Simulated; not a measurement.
# Ag: a frozen normal mode, part 2 of 2

Aim: for Ag, trace the energy along mode 5.

DFT r2SCAN, scalar-relativistic, plane waves, PAW. Earlier steps stand in the parts before.

### 8 x = 0.105 Å

input.yaml

```yaml
crystal:
  lattice:
    - [-1.6342676484, 1.6342676484, 1.6342676484]
    - [1.6342676484, -1.6342676484, 1.6342676484]
    - [3.2685352969, 3.2685352969, 0.0]
  atoms:
    - { symbol: Ag, position: [0.032124481, 0.032124481, 0.0] }
    - { symbol: Ag, position: [0.467875519, 0.467875519, 0.5] }
basis:
  ecutwfc: 500
kpoints:
  mp_grid: { grid: [22, 22, 14] }
hamiltonian:
  xc: r2scan
scf:
  occupations: { method: gaussian, width: 0.15 }
output:
  forces: true
  stress: true
  eigenvalues: true
  write_density: true
  write_potential: true
  elf: true
  volumetric_format: npy
```

Started as:

```sh
$ dft run input.yaml --threads 2 --pin off --max-ram 5120MiB --backend cpu --events-out ev --progress --plain --runs-dir out
```

The log of the run:

```text
Warning: RAYON_NUM_THREADS=2 ignored (pool sized by the plan → 2); use --threads N
Engine: dft, x86_64-unknown-linux-gnu
Pseudopotentials: kind: paw
Pseudopotential: Ag, paw, valence charge 19, recommended cutoff 500 eV (meta_gga), Ag.paw
Functional definition: r2SCAN
  parameter k0 = 0.174
  parameter k1 = 0.065
  parameter a1 = 4.9479
  exchange = r2scan_x(k0 = k0, k1 = k1, a1 = a1)
  correlation = r2scan_c
Crystal: 2 atoms, lattice volume = 34.919 Å³
Basis set: ecut = 500 eV, 873 PW (Γ), exchange–correlation on 96×96×144 points (64 copies of the dense FFT grid, shifted against one another)
Bands: 23, of which v1, the nominal top of the filled ones, is band 19 counted from 1 (18 counted from 0)
Symmetry: 8 space group operations
Space group: Cmcm (ITA 63), of the structure as read, at distance tolerance 3.3e-5 Å
k-points: 1064 of 6776
Non-local potential: Ag, projectors of the file, l = 0: 3, l = 1: 2, l = 2: 2, l = 3: 1
PAW form: soft (Blöchl's): semilocal exchange-correlation on the pseudo side does not see the compensation charge
PAW frozen core: Ag, regenerated for the run's functional (the file was generated under x = pbe(κ = 0.804, μ = 0.2195149727645171), c = pbe(β = 0.06672455060314922))
PAW one-centre angular grid: Ag, 590 points (default); XC on 160 Gauss nodes
Initial density: superposition of atomic densities (neutral atoms: chi_scale 0, normalization atom), corrected by the library's trained network
Initial wavefunctions: pseudopotential atomic-orbital guess
Functional: x = r2scan, c = r2scan; τ floored in thin density (d = 2e-4 eV/Å³)
SCF iter   1: F=—  HF=-15207.785146 eV  |F-HF|=—  |Δ(HF+E_count)|=         —  Δρ=1.07e-2  dr2=3.78e-2  dr2_τ=1.30e-3  ethr=1.77e-3  ⟨swp⟩=4.4  Hψ=88718  notcnv=0
preconditioner: auto → Kerker (q_TF=auto, 2.767 Å⁻¹)  [metal: Δε(μ)=0.006 eV  Ē_g=11.745 eV  σ=0.150 eV  W_gap=0.02  n_scr=18 (ndim 8)  ℏωp=29.5 eV  f_vac=0.000  D(μ)=0.58/eV (n_scr^D=2)]
SCF iter   2: F=—  HF=-15207.777917 eV  |F-HF|=—  |Δ(HF+E_count)|=   7.23e-3  Δρ=5.45e-3  dr2=7.40e-3  dr2_τ=8.78e-4  ethr=9.95e-5  ⟨swp⟩=1.1  Hψ=33980  notcnv=0
SCF iter   3: F=—  HF=-15207.778194 eV  |F-HF|=—  |Δ(HF+E_count)|=   2.77e-4  Δρ=1.85e-3  dr2=1.08e-3  dr2_τ=3.82e-5  ethr=1.95e-5  ⟨swp⟩=1.0  Hψ=24569  notcnv=0
SCF iter   4: F=—  HF=-15207.778307 eV  |F-HF|=—  |Δ(HF+E_count)|=   1.13e-4  Δρ=4.65e-4  dr2=3.27e-5  dr2_τ=4.98e-6  ethr=2.85e-6  ⟨swp⟩=2.0  Hψ=34652  notcnv=0
SCF iter   5: F=—  HF=-15207.778362 eV  |F-HF|=—  |Δ(HF+E_count)|=   5.49e-5  Δρ=8.46e-5  dr2=1.74e-6  dr2_τ=1.68e-7  ethr=8.62e-8  ⟨swp⟩=2.1  Hψ=43350  notcnv=0
SCF iter   6: F=-15207.778367 eV  HF=-15207.778367 eV  |F-HF|=5.56e-8  |Δ(HF+E_count)|=   5.22e-6  Δρ=1.78e-5  dr2=6.98e-8  dr2_τ=2.24e-9  ethr=2.63e-10  ⟨swp⟩=7.2  Hψ=167092  notcnv=0
SCF 1 converged in 6 iterations: F = -15207.778367 eV  dr2 = 6.98e-8
SCF converged after 6 iterations
Free energy (F): -15207.778367 eV
Harris-Foulkes:  -15207.778367 eV  (|F-HF|=5.56e-8)
Internal energy: -15207.771800 eV  (E = F + TS)
E sigma→0 (E₀):  -15207.775083 eV
Entropy (-TS):   -0.006567 eV (-3.284 meV/atom)
Fermi energy:    16.873128 eV
--- Per-component energies (eV) ---
  E_band       = -526.328767
  E_kinetic    = 1056.350807
  E_local      = -4479.585452  (includes V_loc(G=0)·N_el)
  E_nonlocal   = 162.671077
  E_hartree    = 2038.525990
  E_xc         = -356.831000
  E_vxc        = -525.710999  (∫ρ·V_xc dr)
  E_paw        = -7844.960569  (= ΣΔE_a)
  E_vpaw       = -854.943205  (= ΣTr[D̂ρ^β])
  E_aug_tail   = 0.000116  (compensation charges beyond the density's cutoff)
  E_vtau       = 37.853753  (kinetic-family band-sum trace: ∫τ·v_τ [+ j·A + Jᵃ·Aᵃ] dr)
  E_ewald      = -5782.924147
  E_core_change = -1.018621  (= ΣΔE_core)
  E_smearing   = -0.006567  (= −TS)
  E_closure    = 0.000000  (closes the sum)
  Σ components = -15207.778367   (vs F -15207.778367, Δ=0.00e0)
--- Forces (eV/Å), atoms counted from 1 ---
  atom   1  Ag     0.00000000     0.00000000    -0.46871028
  atom   2  Ag     0.00000000     0.00000000     0.46871028
  max |Σ_I F_I| component: 1.11e-16 eV/Å
--- Stress (GPa, compression-positive) ---
        0.927630       1.054989      -0.000000
        1.054989       0.927630       0.000000
       -0.000000       0.000000       0.093806
  P = ⅓ Tr σ = 0.6497 GPa (6.497 kbar)
--- Band table (eV; the first three rows and the last of 1064) ---
  k-point 0: bands = ["-77.7937", "-77.7733", "-40.5012", "-40.3800", "-40.3231", "-40.3224", "-40.3197", "-40.3183", "9.0719", "10.2605", "10.8997", "11.5684", "11.6076", "11.6751", "12.8838", "12.9153", "12.9806", "12.9879", "13.8609", "16.9227", "21.0020", "30.6843", "31.9101"]
  k-point 1: bands = ["-77.7935", "-77.7735", "-40.4991", "-40.3798", "-40.3230", "-40.3230", "-40.3214", "-40.3184", "9.1153", "10.2696", "10.9073", "11.5679", "11.5967", "11.7009", "12.8782", "12.9012", "12.9811", "12.9890", "13.8359", "16.6128", "21.3814", "30.7290", "31.9792"]
  k-point 2: bands = ["-77.7927", "-77.7743", "-40.4930", "-40.3795", "-40.3264", "-40.3245", "-40.3229", "-40.3186", "9.2437", "10.2963", "10.9298", "11.5652", "11.5664", "11.7762", "12.8620", "12.8627", "12.9825", "12.9916", "13.7621", "15.9035", "22.2992", "30.8626", "32.1820"]
  k-point 1063: bands = ["-77.7675", "-77.7675", "-40.4631", "-40.4631", "-40.4309", "-40.4309", "-40.3727", "-40.3727", "10.7154", "10.7154", "11.2274", "11.2274", "11.8570", "11.8570", "12.9142", "12.9142", "13.8189", "13.8189", "20.3384", "20.3384", "21.6617", "21.6617", "26.9878"]
```

Run time: 49 s. Hardware: 2 threads of Oxide Virtual Turin-like (Zen 5), shared host; peak memory 1.1 GiB.

The maps below are laid out on this run's own conventional cell (a, b, c = 4.622, 3.269, 4.622 Å).

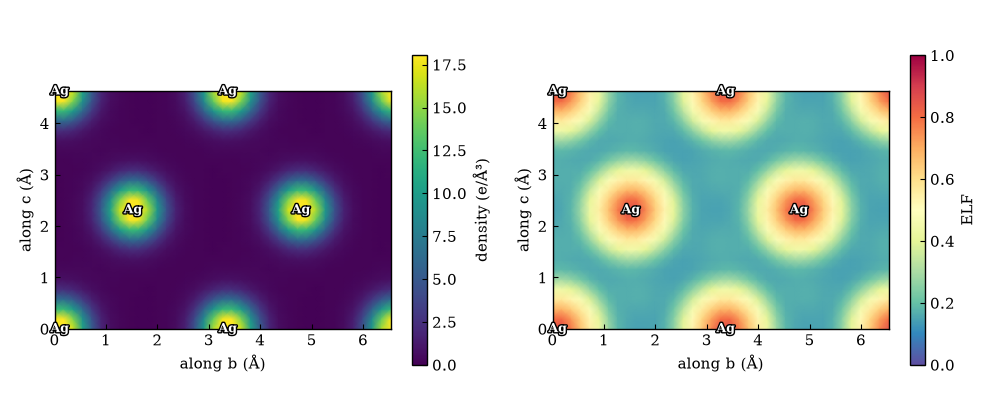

Density (left) and ELF (right) in a lattice plane of the grid's cell (edges 3.27 and 4.62 Å, at 0.000 of the third edge), which holds Ag. Only atoms in the plane are labelled; the density scale stops at 18.05 e/Å³. Both are smooth fields of the valence electrons: close to the nuclei they are not physical.

### 9 Point x = 0.075 Å

input.yaml

```yaml
crystal:
  lattice:
    - [-1.6342676484, 1.6342676484, 1.6342676484]
    - [1.6342676484, -1.6342676484, 1.6342676484]
    - [3.2685352969, 3.2685352969, 0.0]
  atoms:
    - { symbol: Ag, position: [0.0229460578, 0.0229460578, 0.0] }
    - { symbol: Ag, position: [0.4770539422, 0.4770539422, 0.5] }
basis:
  ecutwfc: 500
kpoints:
  mp_grid: { grid: [22, 22, 14] }
hamiltonian:
  xc: r2scan
scf:
  occupations: { method: gaussian, width: 0.15 }
output:
  forces: true
  stress: true
  eigenvalues: true
```

Started as:

```sh
$ dft run input.yaml --threads 2 --pin off --max-ram 5120MiB --backend cpu --events-out ev --progress --plain --runs-dir out
```

The log of the run, cut to the lines that bear on the results:

```text
Warning: RAYON_NUM_THREADS=2 ignored (pool sized by the plan → 2); use --threads N
[...]
[... 3 set-up lines as earlier in the session ...]
[...]
Crystal: 2 atoms, lattice volume = 34.919 Å³
Basis set: ecut = 500 eV, 873 PW (Γ), exchange–correlation on 96×96×144 points (64 copies of the dense FFT grid, shifted against one another)
Bands: 23, of which v1, the nominal top of the filled ones, is band 19 counted from 1 (18 counted from 0)
[... 2 set-up lines as earlier in the session ...]
k-points: 1064 of 6776
[...]
SCF iter   1: F=—  HF=-15207.809390 eV  |F-HF|=—  |Δ(HF+E_count)|=         —  Δρ=1.08e-2  dr2=3.82e-2  dr2_τ=1.26e-3  ethr=1.77e-3  ⟨swp⟩=4.4  Hψ=88592  notcnv=0
[...]
SCF iter   6: F=-15207.802459 eV  HF=-15207.802459 eV  |F-HF|=5.37e-8  |Δ(HF+E_count)|=   5.33e-6  Δρ=1.78e-5  dr2=6.92e-8  dr2_τ=2.23e-9  ethr=2.63e-10  ⟨swp⟩=4.3  Hψ=119413  notcnv=0
[...]
SCF converged after 6 iterations
Free energy (F): -15207.802459 eV
[...]
E sigma→0 (E₀):  -15207.799093 eV
Entropy (-TS):   -0.006732 eV (-3.366 meV/atom)
Fermi energy:    16.874853 eV
[...]
--- Forces (eV/Å), atoms counted from 1 ---
  atom   1  Ag     0.00000000     0.00000000    -0.33454575
  atom   2  Ag     0.00000000     0.00000000     0.33454575
[...]
--- Stress (GPa, compression-positive) ---
        0.358484       0.462617       0.000000
        0.462617       0.358484       0.000000
       -0.000000       0.000000      -0.021326
  P = ⅓ Tr σ = 0.2319 GPa (2.319 kbar)
--- Band table (eV; the first three rows and the last of 1064) ---
  k-point 0: bands = ["-77.7903", "-77.7712", "-40.4903", "-40.3783", "-40.3204", "-40.3202", "-40.3193", "-40.3171", "9.0700", "10.2435", "10.8891", "11.6043", "11.6243", "11.6580", "12.8873", "12.9280", "12.9616", "13.0213", "13.9002", "16.9173", "20.9925", "30.6135", "31.8070"]
[...]
```

Run time: 32 s. Hardware: 2 threads of Oxide Virtual Turin-like (Zen 5), shared host; peak memory 1.1 GiB.

### 10 At x = 0.045 Å

input.yaml: that of step 9 with these lines changed.

```diff
@@ -6,4 +6,4 @@
   atoms:
-    - { symbol: Ag, position: [0.0229460578, 0.0229460578, 0.0] }
-    - { symbol: Ag, position: [0.4770539422, 0.4770539422, 0.5] }
+    - { symbol: Ag, position: [0.0137676347, 0.0137676347, 0.0] }
+    - { symbol: Ag, position: [0.4862323653, 0.4862323653, 0.5] }
 basis:
```

Started as:

```sh
$ dft run input.yaml --threads 2 --pin off --max-ram 5120MiB --backend cpu --events-out ev --progress --plain --runs-dir out
```

The log of the run, cut to the lines that bear on the results:

```text
Warning: RAYON_NUM_THREADS=2 ignored (pool sized by the plan → 2); use --threads N
[...]
[... 3 set-up lines as earlier in the session ...]
[...]
Crystal: 2 atoms, lattice volume = 34.919 Å³
Basis set: ecut = 500 eV, 873 PW (Γ), exchange–correlation on 96×96×144 points (64 copies of the dense FFT grid, shifted against one another)
Bands: 23, of which v1, the nominal top of the filled ones, is band 19 counted from 1 (18 counted from 0)
[... 2 set-up lines as earlier in the session ...]
k-points: 1064 of 6776
[...]
SCF iter   1: F=—  HF=-15207.825546 eV  |F-HF|=—  |Δ(HF+E_count)|=         —  Δρ=1.08e-2  dr2=3.85e-2  dr2_τ=1.23e-3  ethr=1.77e-3  ⟨swp⟩=4.4  Hψ=88510  notcnv=0
[...]
SCF iter   6: F=-15207.818514 eV  HF=-15207.818514 eV  |F-HF|=5.96e-8  |Δ(HF+E_count)|=   5.35e-6  Δρ=1.75e-5  dr2=6.59e-8  dr2_τ=2.11e-9  ethr=2.63e-10  ⟨swp⟩=4.3  Hψ=118995  notcnv=0
[...]
SCF converged after 6 iterations
Free energy (F): -15207.818514 eV
[...]
E sigma→0 (E₀):  -15207.815112 eV
Entropy (-TS):   -0.006804 eV (-3.402 meV/atom)
Fermi energy:    16.876842 eV
[...]
--- Forces (eV/Å), atoms counted from 1 ---
  atom   1  Ag     0.00000000     0.00000000    -0.20071716
  atom   2  Ag     0.00000000     0.00000000     0.20071716
[...]
--- Stress (GPa, compression-positive) ---
       -0.017618       0.072147       0.000000
        0.072147      -0.017618       0.000000
        0.000000       0.000000      -0.110640
  P = ⅓ Tr σ = -0.0486 GPa (-0.486 kbar)
--- Band table (eV; the first three rows and the last of 1064) ---
  k-point 0: bands = ["-77.7880", "-77.7697", "-40.4831", "-40.3772", "-40.3190", "-40.3188", "-40.3186", "-40.3162", "9.0688", "10.2322", "10.8820", "11.6280", "11.6356", "11.6469", "12.8897", "12.9367", "12.9488", "13.0437", "13.9262", "16.9136", "20.9861", "30.5660", "31.7380"]
[...]
```

Run time: 37 s. Hardware: 2 threads of Oxide Virtual Turin-like (Zen 5), shared host; peak memory 1.1 GiB.

### 11 At x = 0.015 Å

input.yaml: that of step 10 with these lines changed.

```diff
@@ -6,4 +6,4 @@
   atoms:
-    - { symbol: Ag, position: [0.0137676347, 0.0137676347, 0.0] }
-    - { symbol: Ag, position: [0.4862323653, 0.4862323653, 0.5] }
+    - { symbol: Ag, position: [0.0045892116, 0.0045892116, 0.0] }
+    - { symbol: Ag, position: [0.4954107884, 0.4954107884, 0.5] }
 basis:
```

Started as:

```sh
$ dft run input.yaml --threads 2 --pin off --max-ram 5120MiB --backend cpu --events-out ev --progress --plain --runs-dir out
```

The log of the run, cut to the lines that bear on the results:

```text
[...]
SCF converged after 6 iterations
Free energy (F): -15207.826542 eV
[...]
E sigma→0 (E₀):  -15207.823135 eV
Entropy (-TS):   -0.006813 eV (-3.407 meV/atom)
Fermi energy:    16.878104 eV
[...]
--- Forces (eV/Å), atoms counted from 1 ---
  atom   1  Ag     0.00000000     0.00000000    -0.06692182
  atom   2  Ag     0.00000000     0.00000000     0.06692182
[...]
--- Stress (GPa, compression-positive) ---
       -0.204799      -0.121628       0.000000
       -0.121628      -0.204799       0.000000
        0.000000       0.000000      -0.159472
  P = ⅓ Tr σ = -0.1897 GPa (-1.897 kbar)
--- Band table (eV; the first three rows and the last of 1064) ---
  k-point 0: bands = ["-77.7869", "-77.7691", "-40.4795", "-40.3767", "-40.3189", "-40.3182", "-40.3177", "-40.3158", "9.0681", "10.2266", "10.8784", "11.6398", "11.6412", "11.6415", "12.8909", "12.9411", "12.9424", "13.0550", "13.9392", "16.9117", "20.9830", "30.5422", "31.7034"]
[...]
```

It took 29 s on 2 threads of Oxide Virtual Turin-like (Zen 5), shared host; peak memory 1.1 GiB.

### 12 All points together

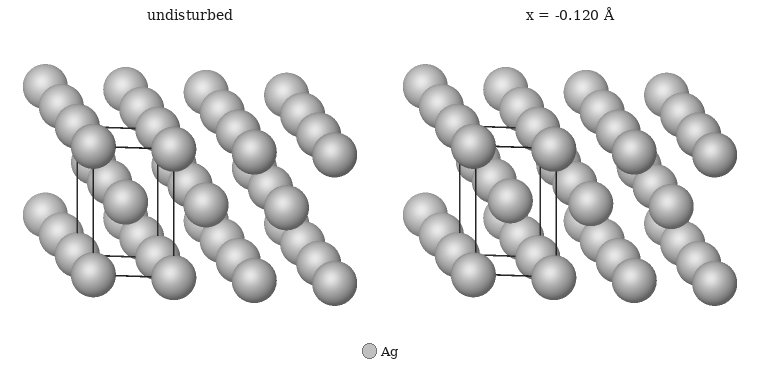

The undisturbed cell and the costliest point of the scan, at one scale, with neighbouring cells.

All points in order; energies are free energies above the reference cell:

| x (Å) | ΔE (meV/cell) | force along the mode (eV/Å) | pressure (GPa) |
| --- | --- | --- | --- |
| -0.120 | 64.2 | 1.072 | 0.9 |
| -0.060 | 16.1 | 0.535 | 0.1 |
| 0.000 | 0.0 | 0.000 | -0.2 |
| 0.015 | 1.0 | -0.134 | -0.2 |
| 0.030 | 4.0 | -0.268 | -0.1 |
| 0.045 | 9.0 | -0.401 | 0.0 |
| 0.075 | 25.1 | -0.669 | 0.2 |
| 0.090 | 36.1 | -0.803 | 0.4 |
| 0.105 | 49.2 | -0.937 | 0.6 |

Not run, since symmetry makes them alike: 0.120 repeats -0.120, -0.090 repeats 0.090, 0.060 repeats -0.060, -0.030 repeats 0.030. Energy, pressure and gap are the same there.

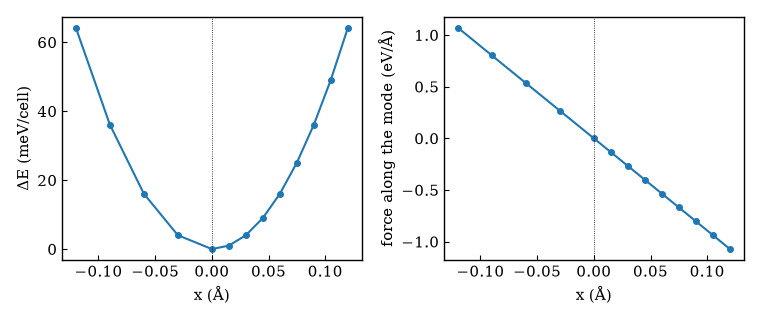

ΔE and force along the mode along the scan; points alike by symmetry are filled in.

### 13 Summary of results

The summary covers parts 1 to 2.

| quantity | value |
| --- | --- |
| harmonic wavenumber of the mode | 106 cm⁻¹ |
| the same from the force at an amplitude of 0.015 Å | 106 cm⁻¹ |

In words: The force at the smallest amplitude gives 106 cm⁻¹ against 106 cm⁻¹ from the phonon run, so the curve is close to a parabola there. No sampled point lies below the undisturbed cell.
